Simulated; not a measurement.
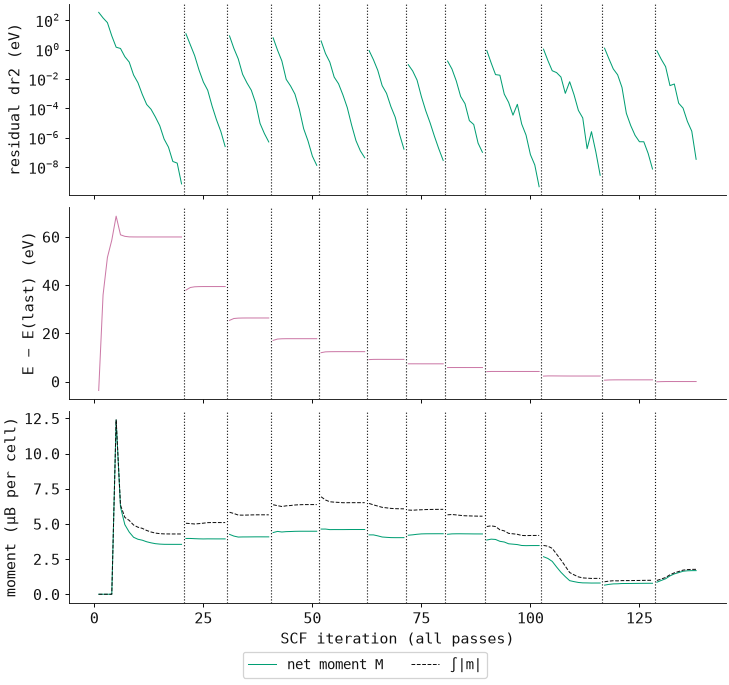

Figure. SCF iterations of a calculation: density residual dr2, Harris–Foulkes energy less its last value, magnetic moments. Hf2WS2 (P4_2/mmc, 10 atoms in the cell); the program, DFT PBE, scalar-relativistic, plane waves, PAW; cutoff 420 eV, 4×4×2 k-mesh, Gaussian smearing of 0.1 eV, collinear spins. Each stretch between dotted lines is the SCF of one geometry step of a relaxation. dr2 is the charge part; the magnetisation has a residual of its own.

It did not finish: the time limit cut it off after 138 iterations in all. There are 12 passes, of 20, 10, 10, 11, 11, 9, 9, 9, 13, 14, 12 and 10 iterations. In pass 12, the residual goes from 0.9 at the first step to 3 × 10⁻⁸ at the last. The residual starts near 300 and ends near 3 × 10⁻⁸ eV. The net moment goes from 0.0 to 1.7 μB per cell, with excursions between 0.0 and 12.4 on the way, though in an unconverged run this needn't be final.

The PBE cell relaxation behind this (10 atoms in its input) was stopped at its time limit after 11 min of wall time on one thread of AMD EPYC 7R43 (Zen 3), with a peak memory of 0.73 GiB. The host was shared, and the program was a development build.
